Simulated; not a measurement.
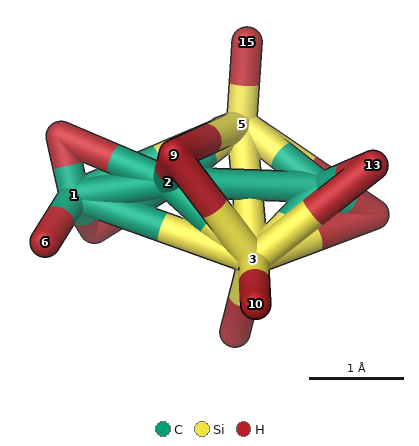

**Figure 1.** The structure as given in the input (stick view, seen at a tilt; atoms are numbered from 1 in the order of the input). Bond lengths as drawn: C–C 1.07 to 1.68 Å, C–H 0.65 to 1.34 Å, C–Si 1.13 to 2.08 Å, H–Si 0.82 to 1.72 Å and Si–Si 1.64 Å.

# Run report: C3H10Si2, single-point calculation

System: C3H10Si2, multiplicity 3.
Method: UKS CAM-B3LYP-d3bjatm/def2-mTZVP.

Some settings of this run were made unusual or wrong on purpose. The geometry comes from this level: PBE0-D4/def2-TZVP. Figures and captions count atoms from 1; the log counts them from 0 in places.

Log
```
Functional definition: CAM-B3LYP
  name "CAM-B3LYP"
  cite "Yanai, Tew & Handy, Chem. Phys. Lett. 393, 51 (2004) doi:10.1016/j.cplett.2004.06.011"
  cite "Iikura, Tsuneda, Yanai & Hirao, J. Chem. Phys. 115, 3540 (2001) doi:10.1063/1.1383587"
  cite "Becke, Phys. Rev. A 38, 3098 (1988) doi:10.1103/PhysRevA.38.3098"
  cite "Lee, Yang & Parr, Phys. Rev. B 37, 785 (1988) doi:10.1103/PhysRevB.37.785"
  cite "Vosko, Wilk & Nusair, Can. J. Phys. 58, 1200 (1980) doi:10.1139/p80-159"
  parameter alpha = 0.19
  parameter beta = 0.46
  parameter omega = 0.33/bohr
  parameter ac = 0.81
  # Exact exchange under (alpha + beta erf(omega r))/r, Becke's under what is left of 1/r.
  exchange = (1 - alpha - beta)*b88_x + beta*b88_x_sr(omega) + alpha*exact_x + beta*exact_x_lr(omega)
  correlation = (1 - ac)*vwn5_c + ac*lyp_c
2651 factors; integrals over basis functions are off by at most 3.8e-9 eV
429 factors; integrals over basis functions are off by at most 1.6e-9 eV
mean field evaluation 1: about -18826.5160 eV, gradient 1.3e2 eV
mean field evaluation 2: about -18647.3433 eV, gradient 2.2e2 eV
mean field evaluation 4: about -18885.8378 eV, gradient 2.2e1 eV
mean field evaluation 8: about -18888.2459 eV, gradient 6.9e-1 eV
mean field evaluation 16: about -18888.7423 eV, gradient 6.4e-2 eV
mean field evaluation 32: about -18888.7432 eV, gradient 9.0e-4 eV
mean field evaluation 64: about -18888.6940 eV, gradient 9.3e-1 eV
mean field -18888.74319323 eV, -694.1485091013 hartree, gradient 5.7e-8 eV, S^2 2.003566; 4 other end points of the search recorded, 0 dependent functions left out
the calculation of the forces begins
reference -18888.74321258 eV, -694.1485098124 hartree; 29, 27 occupied and 102, 104 virtual orbitals, 2651 factors
Total energy: -18889.13718169 eV, -694.1629879100 hartree
Atom 0 at    -0.978309    -0.041181     1.086247 Å, force    -2.100884   -31.539245    25.866794 eV/Å
Atom 1 at    -0.126754     0.210577     0.486889 Å, force   -30.739175   -19.144191    36.525277 eV/Å
Atom 2 at     0.787044    -0.529782     0.091297 Å, force     2.381140   -53.280602    20.879350 eV/Å
Atom 3 at     0.780927    -0.005255    -0.909098 Å, force    43.675001    22.199906   -63.530116 eV/Å
Atom 4 at    -0.268719     0.461134    -0.688638 Å, force   -43.561266    17.626170   -29.768891 eV/Å
Atom 5 at    -0.653724    -0.256441     1.788746 Å, force     6.792607    -5.857530    21.793536 eV/Å
Atom 6 at    -1.270002     0.529889     1.001987 Å, force   -33.918763    54.879432    -3.320294 eV/Å
Atom 7 at    -1.159840    -0.630342     0.663089 Å, force   -13.223498   -27.084738   -14.755751 eV/Å
Atom 8 at     0.226448     0.718461     0.690073 Å, force    33.159736    49.040052    20.094748 eV/Å
Atom 9 at     1.407619    -0.683966     0.600738 Å, force    51.165249   -11.461468    42.376265 eV/Å
Atom 10 at     0.332528    -1.575046    -0.005537 Å, force    -5.953941   -13.629903    -0.998899 eV/Å
Atom 11 at     0.987102    -0.430123    -1.447263 Å, force    10.560620   -23.833419   -30.542173 eV/Å
Atom 12 at     1.470003     0.443462    -1.045411 Å, force    14.709516    11.674473    -2.110320 eV/Å
Atom 13 at    -1.042882    -0.006865    -1.062615 Å, force   -25.977718   -15.579262   -12.491771 eV/Å
Atom 14 at    -0.391757     1.323339    -0.901939 Å, force    -6.968624    45.990325   -10.017755 eV/Å
Dipole moment:    -0.326972    -0.367973    -0.159529 e Å
```

The run was set up as follows.

The input
```yaml
crystal:
  periodic: [false, false, false]
  atoms:
    - {symbol: C, position_ang: [-0.978309, -0.041181, 1.086247]}
    - {symbol: C, position_ang: [-0.126754, 0.210577, 0.486889]}
    - {symbol: Si, position_ang: [0.787044, -0.529782, 0.091297]}
    - {symbol: C, position_ang: [0.780927, -0.005255, -0.909098]}
    - {symbol: Si, position_ang: [-0.268719, 0.461134, -0.688638]}
    - {symbol: H, position_ang: [-0.653724, -0.256441, 1.788746]}
    - {symbol: H, position_ang: [-1.270002, 0.529889, 1.001987]}
    - {symbol: H, position_ang: [-1.159840, -0.630342, 0.663089]}
    - {symbol: H, position_ang: [0.226448, 0.718461, 0.690073]}
    - {symbol: H, position_ang: [1.407619, -0.683966, 0.600738]}
    - {symbol: H, position_ang: [0.332528, -1.575046, -0.005537]}
    - {symbol: H, position_ang: [0.987102, -0.430123, -1.447263]}
    - {symbol: H, position_ang: [1.470003, 0.443462, -1.045411]}
    - {symbol: H, position_ang: [-1.042882, -0.006865, -1.062615]}
    - {symbol: H, position_ang: [-0.391757, 1.323339, -0.901939]}
basis:
  gaussian: {orbitals: def2-mTZVP}
magnetization: {spin_polarized: true, initial_magnetization: 2}
hamiltonian: {xc: {name: CAM-B3LYP}, dispersion: d3bjatm}
accuracy: high
output: {forces: true}
```

Launched with:
```bash
dft run in.yaml --threads 4 --pin off --events-out ev --progress --plain --max-ram 10444MiB
```

Outcome

```tsv
quantity	value
outcome	converged
total energy	−18889.1372 eV
mean-field energy	−18888.7432 eV
dispersion energy	−0.3940 eV
⟨S²⟩	2.004
SCF solution under orbital rotations	stable
largest force (length of the vector)	80.227 eV/Å
dipole moment	2.49 D
hardware	4 threads of Intel Xeon, 15 GiB of memory available, shared host
wall time	18 s (CPU time 67 s)
peak memory	1.1 GiB
```

What went wrong

The input was spoiled on purpose: squeeze. The run converged all the same; its numbers are those of the faulty input and shouldn't be used.
